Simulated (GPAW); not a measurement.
## Ca3BiN (Pm-3m): G0W0 on several meshes in GPAW

Aim: the GW shift of Ca3BiN (Pm-3m) against the k mesh.

Main program and level: GPAW 26.7.0; LDA and many-body steps on it, plane waves.

**1. Starting point**

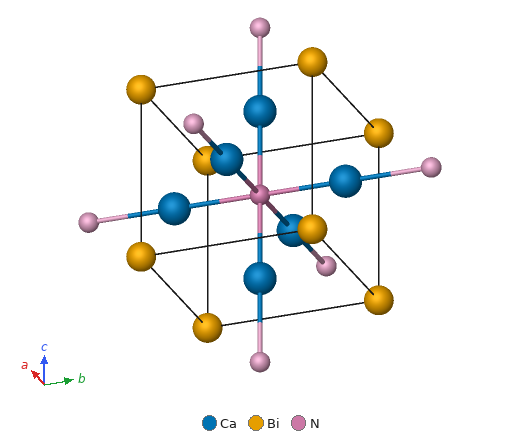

The cell as given, from a free direction (calcium blue, bismuth orange, nitrogen pink). Some periodic images of atoms are drawn too.

Coordinates:

```xyz
5
Lattice="4.8884 0.0000 0.0000 0.0000 4.8884 0.0000 0.0000 0.0000 4.8884" Properties=species:S:1:pos:R:3 pbc="T T T"
Ca    0.0000    2.4442    2.4442
Ca    2.4442    0.0000    2.4442
Ca    2.4442    2.4442    0.0000
Bi    0.0000    0.0000    0.0000
N     2.4442    2.4442    2.4442
```

The cell and positions come from the Crystallography Open Database and are kept as given unless a step says otherwise. Spin-orbit coupling is left out unless a step names it.

**2. Empty states on the mesh, 2×2×2 mesh, 403 bands**

This step: GPAW 26.7.0; DFT, LDA, plane waves, PAW.

The sums over transitions need many empty states on a uniform mesh; this step solves for them.

Input file run.py:

```python
import json
import numpy as np
from gpaw.mpi import world
from gpaw import GPAW

calc = GPAW('gs.gpw').fixed_density(kpts={'size': (2, 2, 2), 'gamma': True},
    parallel={'domain': 1, 'band': 1},
    txt='nscf.txt')
calc.diagonalize_full_hamiltonian(nbands=403)
calc.write('full.gpw', mode='all')
res = {}
kpts = calc.get_ibz_k_points()
res['kpts'] = kpts
res['eigenvalues'] = [calc.get_eigenvalues(kpt=k) for k in range(len(kpts))]
res['n_electrons'] = calc.get_number_of_electrons()

if world.rank == 0:
    with open('result.json', 'w') as f:
        json.dump(res, f, default=lambda x: x.tolist())
```

Command:

```
> mpirun -n 4 gpaw python run.py
```

Numbers of over 12 decimals in the logs are rounded to 6 here.

The program printed:

```text
Diagonalizing LCAO Hamiltonian
Converting LCAO to pw mode
convergence criteria:
- Maximum integral of absolute [eigenst]ate change: 4e-08 eV^2 / valence electron
maximum number of iterations: 100

SCF iterations
|iter     |     time |      energy | eigst |  dens |
|iter:   1|  |             | +1.60 |       |
|iter:   2|  |             | +0.48 |       |
|iter:   3|  |             | -0.29 |       |
[...]
|iter:  40|  |             | -7.16 |       |
|iter:  41|  |             | -7.36 |       |
|iter:  42|  |             | -7.53c|       |
SCF steps: 42
  __  _  _
 | _ |_)|_||  |
 |__||  | ||/\| - 26.7.0

Input parameters:
  mode=PW(ecut=600.0),
  convergence={'density': 1e-06, 'bands': -3},
  gpts=array([28, 28, 28]),
  kpts=MonkhorstPack(size=(2, 2, 2), gamma=True),
  maxiter=100,
  nbands=33,
  occupations=Occupations(name='fermi-dirac', width=0.001, fixmagmom=False),
  parallel={'domain': 1, 'band': 1},
  xc=XC(name='LDA')
Matrix size: 3887x3887
# Writing to full.gpw (mode='all')
  [... matrices ...]

timing:  # [seconds]
  Total: 43.159  # ━━━━━━━━━━━━━━━━━━━━━━━━━━━━━━━━━━━━━━━━━━━━━━━━━━━━━━━━━━
```

It took 56 s on 4 MPI ranks of Intel Xeon Platinum 8175M at 2.50GHz (Skylake/Cascade Lake), shared host; peak memory 4.6 GiB.

Numbers from this step:

```yaml
gap: 0.3666 eV
k_of_the_valence_top: 0, 0, 0
k_of_the_conduction_bottom: 0, 0, 0
least_direct_gap: 0.3666 eV
k_points_computed: 4
lowest_point_of_the_top_converged_band_above_the_valence_top: 114.6341 eV
```

On this mesh the gap is 0.367 eV.

**3. 2×2×2**

G0W0 replaces the xc potential by the self-energy, built once from these orbitals. Only a window of levels is corrected, while the sums run over the empty bands that the input names.

This step: G0W0 on LDA, plane waves, PAW.

Input file run.py:

```python
import json
import numpy as np
from gpaw.mpi import world
from gpaw.response.g0w0 import G0W0

gw = G0W0('full.gpw',
    filename='gw',
    kpts=[0],
    bands=(23, 27),
    ecut=39,
    nbands=64,
    integrate_gamma='WS',
    ppa=True)
gw.calculate()
res = {mode: {k: v for k, v in r.items() if k != 'sigma_eskwn'}
       for mode, r in gw.all_results.items()}

if world.rank == 0:
    with open('result.json', 'w') as f:
        json.dump(res, f, default=lambda x: x.tolist())
```

Command:

```
> mpirun -n 4 gpaw python run.py
```

The program printed:

```text
Using integrator: PointIntegrator
FrequencyGridDescriptor(from 0.000+0.000j to 0.000+27.211j eV, 2 points)
Nonperiodic BCs:  [False False False]
Using integrator: PointIntegrator
FrequencyGridDescriptor(from 0.000+0.000j to 0.000+27.211j eV, 2 points)
Nonperiodic BCs:  [False False False]
  ___  _ _ _
 |   || | | |
 | | || | | |
 |__ ||_____|
 |___|

BZ k-points: Symmetries present (total): 48

  [... matrices ...]
8 k-points: 2 x 2 x 2 Monkhorst-Pack grid + [1/4,1/4,1/4]
4 k-points in the irreducible part of the Brillouin zone
       k-points in crystal coordinates                weights
   0:     0.00000000    0.00000000    0.00000000          1/8
   1:     0.50000000    0.00000000    0.00000000          3/8
   2:     0.50000000    0.50000000    0.00000000          3/8
   3:     0.50000000    0.50000000    0.50000000          1/8

Distributing spins, k-points and bands (1 x 1 x 4) over 4 processes
Number of blocks: 1

Quasi particle states:
k-points (IBZ indices): [0]
Band range: (23, 27)
  [... matrices ...]
Computational parameters:
Plane wave cut-off: 39 eV
Number of bands: 64
Coulomb cutoff: None
Broadening: 0.1 eV

fxc modes: GW
Kernel: RPA
Using Godby-Needs plasmon-pole approximation:
  Fitting energy: i*E0, E0 = 1.000 Hartree
Summing all q:

Calculating screened Coulomb potential
No Coulomb truncation
FrequencyGridDescriptor(from 0.000+0.000j to 0.000+27.211j eV, 2 points)
Removing empty qpoint cache files...

Calculating chi0 body with:
    Ground state adapter containing:
    Number of spins: 1
    Number of kpoints: 8
    Number of irreducible kpoints: 4
    Number of completely occupied states: 25
    Number of partially occupied states: 25
    Occupied states memory: 8.3740234375 M / cpu

    Linear response parametrization:
    q_c: [0.0, 0.0, 0.0]
    Number of frequency points: 2
    Planewave cutoff: 39.0
    Number of bands: 64
    Number of planewaves: 81
    Broadening (eta): 1e-06
    comm.size: 4
    kncomm.size: 4
    blockcomm.size: 1

    Memory estimate of potentially large arrays:
        chi0_wGG: 0.200226 M / cpu
Integrating chi0 body.

Symmetries of q_c:
    Direct symmetries (Uq -> q): 48
    Indirect symmetries (TUq -> q): 0
In total 48 allowed symmetries.

  [... matrices ...]
4 groups of equivalent kpoints. 50.0% reduction.

Integral kind: response function
Integrating chi0 head and wings.

Symmetries of q_c:
    Direct symmetries (Uq -> q): 48
    Indirect symmetries (TUq -> q): 0
In total 48 allowed symmetries.

  [... matrices ...]
4 groups of equivalent kpoints. 50.0% reduction.

Integral kind: response function wings

Calculating chi0 body with:
    Ground state adapter containing:
    Number of spins: 1
    Number of kpoints: 8
    Number of irreducible kpoints: 4
    Number of completely occupied states: 25
    Number of partially occupied states: 25
    Occupied states memory: 8.3740234375 M / cpu

    Linear response parametrization:
[... the further q-points ...]

Results:
f:      Occupation numbers
eps:     KS-eigenvalues [eV]
vxc:     KS vxc [eV]
exx:     Exact exchange [eV]
sigma:   Self-energies [eV]
dsigma:  Self-energy derivatives
Z:       Renormalization factors
qp:      QP-energies [eV]

k-point 0 (0): (0.000, 0.000, 0.000)                GW
band       f     eps     vxc     exx   sigma  dsigma       Z      qp
                                                                   GW
  23   1.000   5.940 -15.025 -17.144   2.956  -0.273   0.786   6.597
  24   1.000   5.940 -15.025 -17.144   2.959  -0.273   0.786   6.599
  25   0.000   6.306 -10.936  -5.671  -3.787  -0.246   0.802   7.492
  26   0.000   6.306 -10.936  -5.671  -3.787  -0.246   0.802   7.492
```

The job ended after 11 s (4 MPI ranks; peak memory 1.4 GiB; 44 s of CPU time).

This step gave:

```
G0W0 gap on the points computed              : 0.8930 eV
least direct G0W0 gap on the computed points : 0.8930 eV
Z at the valence top                         : 0.7857
Z at the conduction bottom                   : 0.8025
starting gap on the mesh                     : 0.3666 eV
k of the valence top                         : 0, 0, 0
k of the conduction bottom                   : 0, 0, 0
```

The gap on the mesh goes from 0.37 eV to 0.89 eV, a correction of +0.53 eV.

**4. Empty states on the mesh, 4×4×4 mesh, 74 bands**

This step: DFT, LDA, plane waves, PAW.

Input file run.py:

```python
import json
import numpy as np
from gpaw.mpi import world
from gpaw import GPAW

calc = GPAW('gs.gpw').fixed_density(kpts={'size': (4, 4, 4), 'gamma': True},
    nbands=86,
    convergence={'bands': 74},
    txt='nscf.txt')
calc.write('full.gpw', mode='all')
res = {}
kpts = calc.get_ibz_k_points()
res['kpts'] = kpts
res['eigenvalues'] = [calc.get_eigenvalues(kpt=k) for k in range(len(kpts))]
res['n_electrons'] = calc.get_number_of_electrons()

if world.rank == 0:
    with open('result.json', 'w') as f:
        json.dump(res, f, default=lambda x: x.tolist())
```

Command:

```
> mpirun -n 4 gpaw python run.py
```

The program printed:

```text
Diagonalizing LCAO Hamiltonian
Converting LCAO to pw mode
convergence criteria:
- Maximum integral of absolute [eigenst]ate change: 4e-08 eV^2 / valence electron
maximum number of iterations: 100

SCF iterations
|iter     |     time |      energy | eigst |  dens |
|iter:   1|  |             | +3.56 |       |
|iter:   2|  |             | +2.22 |       |
|iter:   3|  |             | +0.99 |       |
[...]
|iter:   9|  |             | -5.78 |       |
|iter:  10|  |             | -6.77 |       |
|iter:  11|  |             | -7.50c|       |
SCF steps: 11
  __  _  _
 | _ |_)|_||  |
 |__||  | ||/\| - 26.7.0

Input parameters:
  mode=PW(ecut=600.0),
  convergence={'bands': 74},
  gpts=array([28, 28, 28]),
  kpts=MonkhorstPack(size=(4, 4, 4), gamma=True),
  maxiter=100,
  nbands=86,
  occupations=Occupations(name='fermi-dirac', width=0.001, fixmagmom=False),
  parallel={},
  xc=XC(name='LDA')
# Writing to full.gpw (mode='all')
  [... matrices ...]

timing:  # [seconds]
  Total: 0.108  # ━━━━━━━━━━━━━━━━━━━━━━━━━━━━━━━━━━━━━━━━━━━━━━━━━━━━━━━━━━━
```

Wall time 21 s (4 MPI ranks); peak memory 0.84 GiB.

This step gave:

```
gap                                                           : 0.3666 eV
k of the valence top                                          : 0, 0, 0
k of the conduction bottom                                    : 0, 0, 0
least direct gap                                              : 0.3666 eV
k points computed                                             : 10
lowest point of the top converged band, above the valence top : 22.57 eV
```

On this mesh the gap is 0.367 eV.

**5. 4×4×4**

This step: G0W0 on LDA, plane waves, PAW.

Input file run.py:

```python
import json
import numpy as np
from gpaw.mpi import world
from gpaw.response.g0w0 import G0W0

gw = G0W0('full.gpw',
    filename='gw',
    kpts=[0],
    bands=(23, 27),
    ecut=39,
    nbands=64,
    integrate_gamma='WS',
    ppa=True)
gw.calculate()
res = {mode: {k: v for k, v in r.items() if k != 'sigma_eskwn'}
       for mode, r in gw.all_results.items()}

if world.rank == 0:
    with open('result.json', 'w') as f:
        json.dump(res, f, default=lambda x: x.tolist())
```

Command:

```
> mpirun -n 4 gpaw python run.py
```

The program printed:

```text
Using integrator: PointIntegrator
FrequencyGridDescriptor(from 0.000+0.000j to 0.000+27.211j eV, 2 points)
Nonperiodic BCs:  [False False False]
Using integrator: PointIntegrator
FrequencyGridDescriptor(from 0.000+0.000j to 0.000+27.211j eV, 2 points)
Nonperiodic BCs:  [False False False]
  ___  _ _ _
 |   || | | |
 | | || | | |
 |__ ||_____|
 |___|

BZ k-points: Symmetries present (total): 48

  [... matrices ...]
64 k-points: 4 x 4 x 4 Monkhorst-Pack grid + [1/8,1/8,1/8]
10 k-points in the irreducible part of the Brillouin zone
       k-points in crystal coordinates                weights
   0:     0.00000000    0.00000000    0.00000000          1/64
   1:     0.25000000    0.00000000    0.00000000          6/64
   2:     0.25000000    0.25000000    0.00000000         12/64
[...]
8:     0.50000000    0.50000000    0.25000000          6/64
   9:     0.50000000    0.50000000    0.50000000          1/64

Distributing spins, k-points and bands (1 x 1 x 4) over 4 processes
Number of blocks: 1

Quasi particle states:
k-points (IBZ indices): [0]
Band range: (23, 27)
  [... matrices ...]
Computational parameters:
Plane wave cut-off: 39 eV
Number of bands: 64
Coulomb cutoff: None
Broadening: 0.1 eV

fxc modes: GW
Kernel: RPA
Using Godby-Needs plasmon-pole approximation:
  Fitting energy: i*E0, E0 = 1.000 Hartree
Summing all q:

Calculating screened Coulomb potential
No Coulomb truncation
FrequencyGridDescriptor(from 0.000+0.000j to 0.000+27.211j eV, 2 points)
Removing empty qpoint cache files...

Calculating chi0 body with:
    Ground state adapter containing:
    Number of spins: 1
    Number of kpoints: 64
    Number of irreducible kpoints: 10
    Number of completely occupied states: 25
    Number of partially occupied states: 25
    Occupied states memory: 8.3740234375 M / cpu

    Linear response parametrization:
    q_c: [0.0, 0.0, 0.0]
    Number of frequency points: 2
    Planewave cutoff: 39.0
    Number of bands: 64
    Number of planewaves: 81
    Broadening (eta): 1e-06
    comm.size: 4
    kncomm.size: 4
    blockcomm.size: 1

    Memory estimate of potentially large arrays:
        chi0_wGG: 0.200226 M / cpu
Integrating chi0 body.

Symmetries of q_c:
    Direct symmetries (Uq -> q): 48
    Indirect symmetries (TUq -> q): 0
In total 48 allowed symmetries.

  [... matrices ...]
10 groups of equivalent kpoints. 84.375% reduction.

Integral kind: response function
Integrating chi0 head and wings.

Symmetries of q_c:
    Direct symmetries (Uq -> q): 48
    Indirect symmetries (TUq -> q): 0
In total 48 allowed symmetries.

  [... matrices ...]
10 groups of equivalent kpoints. 84.375% reduction.

Integral kind: response function wings

Calculating chi0 body with:
    Ground state adapter containing:
    Number of spins: 1
    Number of kpoints: 64
    Number of irreducible kpoints: 10
    Number of completely occupied states: 25
    Number of partially occupied states: 25
    Occupied states memory: 8.3740234375 M / cpu

    Linear response parametrization:
[... the further q-points ...]

Results:
f:      Occupation numbers
eps:     KS-eigenvalues [eV]
vxc:     KS vxc [eV]
exx:     Exact exchange [eV]
sigma:   Self-energies [eV]
dsigma:  Self-energy derivatives
Z:       Renormalization factors
qp:      QP-energies [eV]

k-point 0 (0): (0.000, 0.000, 0.000)                GW
band       f     eps     vxc     exx   sigma  dsigma       Z      qp
                                                                   GW
  23   1.000   5.940 -15.025 -16.548   2.374  -0.274   0.785   6.608
  24   1.000   5.940 -15.025 -16.548   2.375  -0.274   0.785   6.608
  25   0.000   6.306 -10.936  -6.164  -3.350  -0.251   0.800   7.443
  26   0.000   6.306 -10.936  -6.164  -3.350  -0.251   0.800   7.443
```

Wall time 44 s (4 MPI ranks); peak memory 1.9 GiB; 2.9 min of CPU time.

This step gave:

* G0W0 gap on the points computed: 0.8352 eV
* least direct G0W0 gap on the computed points: 0.8352 eV
* Z at the valence top: 0.7847
* Z at the conduction bottom: 0.7996
* starting gap on the mesh: 0.3666 eV
* k of the valence top: 0, 0, 0
* k of the conduction bottom: 0, 0, 0

Against G0W0 in GPAW (2×2×2 mesh, 64 bands, screening to 39 eV, Godby-Needs plasmon pole), the gap moves by −0.058 eV.

**6. Side by side**

Times are wall times on 4 MPI ranks of Intel Xeon Platinum 8175M at 2.50GHz (Skylake/Cascade Lake), shared host, good to a factor of about two.

```
  run   mesh  bands  screening cutoff (eV)  DFT gap (eV)  gap on the mesh (eV)  direct (eV)  time
2×2×2  2×2×2     64                     39         0.367                 0.893        0.893  11 s
4×4×4  4×4×4     64                     39         0.367                 0.835        0.835  44 s
```

**7. Results**

```yaml
2x2x2: 0.893 eV
4x4x4: 0.835 eV
known_limits: not at the basis limit; model gap, bands may invert with spin-orbit coupling; no spin-orbit coupling; coarse k mesh
```

In words: 4×4×4: −0.058 eV against 2×2×2. Bands and cutoff are finite, so the gap is not at the basis limit. The miss can reach some tenths of an eV and take either sign; the mesh is an error of its own. These stock PAW sets were not made for GW. In the G0W0 runs levels were corrected at 1 k point alone, so a gap called «on the mesh» is the least over those, and an edge elsewhere would be missed. The 2×2×2 mesh is coarse for this cell, which bears on the long-range parts of exchange and screening. Mesh or cutoff lie under what a gap needs, so these runs test behaviour and cost; their gaps are not to be quoted. Where an edge is built on 6p states of lead, bismuth or thallium, scalar-relativistic gaps usually stand too wide, by a few tenths to over one eV. With atoms this heavy and so narrow a gap, spin-orbit coupling can invert the bands. These scalar-relativistic gaps are then model values, not to be set against experiment, and a spin-orbit change taken from DFT can't simply be added.

[Paths, hosts, dates, memory and timing lines, banners, echoed tables and standing remarks are left out of the program output.]

[Logs are printed without paths, hosts, clocks, repeated set-up lines and the standing remarks that a program may print on its own settings, such as how far it seeks lower states.]

[Runs of the session that timed out or met a known fault of the program may be left out.]

[Hosts, paths, dates, database ids (printed as entryN), source tags and the programs' standing remarks are cut or masked in the printed files.]
